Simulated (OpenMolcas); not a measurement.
**Multiconfigurational calculation for Pa⁴⁺**

Pa⁴⁺, among 6 point charges of −2 e at 2.79 Å, trigonal antiprism (D3d), axial distortion 0.97, whose field is part of the energies. Computed at this level: state-averaged SS-CASPT2, IPEA shift 0.25, imaginary shift 0.1 hartree, closed shells 6s 6p correlated, active space 1 electron in the shell 5f, basis ANO-RCC-VDZP, DKH2 scalar Hamiltonian, spin-orbit coupling by RASSI with atomic mean-field integrals (OpenMolcas).

Input:
```
&GATEWAY
Coord
1

Pa 0.0 0.0 0.0
Basis=ANO-RCC-VDZP
Group=XYZ
NoMove
AngMom=0.0 0.0 0.0
AMFI
XField
3 Angstrom 0
0.000000 2.230931 1.675424 -2.000000
1.932043 -1.115466 1.675424 -2.000000
1.932043 1.115466 -1.675424 -2.000000
&SEWARD
&RASSCF
FileOrb=start.orb
Symmetry=2
Spin=2
nActEl=1 0 0
Inactive=21 22
Ras2=0 7
CIRoot=7 7 1
SDav=7
CIMx=300
Iter=120 100
PrWF=0.3
OrbListing=Nothing
MaxOrb=0
>>> COPY $Project.JobIph JOB001
&RASSI
NrOfJobIphs=1 7
1 2 3 4 5 6 7
IphNames
JOB001
EJob
SpinOrbit
DIPRint=1.0
SOCoupling=1000.0
Subsets=2
Property=9
'ANGMOM' 1 'ANGMOM' 2 'ANGMOM' 3 'MLTPL  1' 1 'MLTPL  1' 2 'MLTPL  1' 3
'AMFI' 1 'AMFI' 2 'AMFI' 3
SOProperty=3
'ANGMOM' 1 'ANGMOM' 2 'ANGMOM' 3
>>> COPY JOB001 $Project.JobIph
&CASPT2
Multistate=7 1 2 3 4 5 6 7
NoMult
Frozen=20 19
IPEA=0.25
Imaginary=0.1
MaxIter=60
WThr=0.0 0.3 0.05
PrWF=0.5
NoMix
```

The file start.orb holds starting orbitals from an earlier step. A driver script formed the levels outside the program, from RASSI's spin-orbit matrix and the CASPT2 energies (for multi-state variants, the effective Hamiltonian), averaged over the components of each term or state. The log and the time are those of the CASPT2 step.

Hardware: 1 thread of Arm Neoverse V1, 24 GiB of memory available, shared host.

Launched with:
```bash
OMP_NUM_THREADS=1 MOLCAS_MEM=2252 MOLCAS_PROJECT=a pymolcas a.inp > a.log  # once for each step of the input, in one work folder
```

Output (extracts):
```
--- CASPT2 ---
Orbital specifications:
      -----------------------

      Symmetry species                           1   2
                                                ag  au
      Frozen orbitals                           20  19
      Inactive orbitals                          1   3
      Active orbitals                            0   7
      Secondary orbitals                        21  13
      Deleted orbitals                           0   0
      Number of basis functions                 42  42
Type of calculation                        SS-CASPT2
      Fock operator                              state-specific
      IPEA shift                                 0.25
      Real shift                                 0.00
      Imaginary shift                            0.10
      The input orbitals will be transformed to quasi-canonical
Reference energy:      -27184.5371512158
      E2 (Non-variational):      -0.1527546670
      Shift correction:          -0.0001566659
      E2 (Variational):          -0.1529113329
      Total energy:          -27184.6900625486
      Residual norm:              0.0000000863
      Reference weight:           0.95507
      Contributions to the CASPT2 correlation energy
      Active & Virtual Only:         -0.0000000000
      One Inactive Excited:          -0.0328202416
      Two Inactive Excited:          -0.1199344254
Reference energy:      -27184.5345020207
      E2 (Non-variational):      -0.1520562481
      Shift correction:          -0.0001532619
      E2 (Variational):          -0.1522095101
      Total energy:          -27184.6867115308
      Residual norm:              0.0000000893
      Reference weight:           0.95556
      Contributions to the CASPT2 correlation energy
      Active & Virtual Only:          0.0000000000
      One Inactive Excited:          -0.0321435937
      Two Inactive Excited:          -0.1199126545
::    CASPT2 Root  1     Total energy: -27184.69006255
::    CASPT2 Root  2     Total energy: -27184.68671153
::    CASPT2 Root  3     Total energy: -27184.68540266
::    CASPT2 Root  4     Total energy: -27184.68544748
::    CASPT2 Root  5     Total energy: -27184.68127133
::    CASPT2 Root  6     Total energy: -27184.68144198
::    CASPT2 Root  7     Total energy: -27184.68150676
```

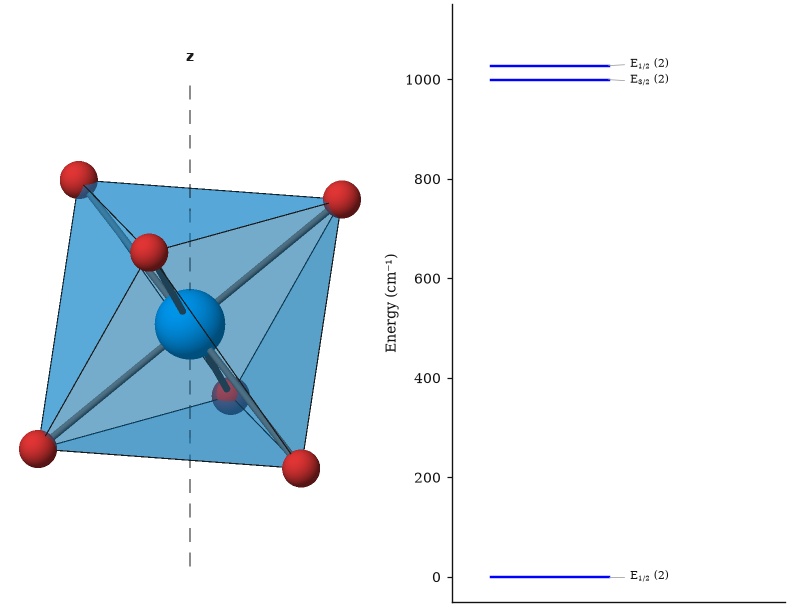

Fig. 1: Pa⁴⁺ (5f) among 6 point charges of −2 e at 2.79 Å, arranged as: trigonal antiprism (D3d), axial distortion 0.97, with its levels. Labels give the representation in O, Td, D4 or D3 as the site allows (double group for half-integer spin) where it could be assigned and, in brackets, the degeneracy; spin-free states, where drawn, share the zero of the spin-orbit levels. The ground level is E₁/₂, a Kramers doublet, 100 % from states of spin multiplicity 2, effective J = 2.51, with |mJ| = 5/2 the largest share (67 %). Its principal g values are 0.74, 0.74 and 2.47, easy-axis. The next level lies at 999 cm⁻¹ (E₃/₂). The lowest J multiplet spreads over 1,030 cm⁻¹.

Results in brief:

- outcome: converged
- energy of the lowest spin-free term: −27184.69006 hartree
- energy of the lowest spin-orbit level: −27184.70441 hartree
- CASPT2 correlation energy: −0.1529 hartree
- largest spread among components of a term: 14.2 cm⁻¹
- lowest reference weight: 0.954
- wall time: 1.9 s

Remarks:

Limits: point charges have no covalency.
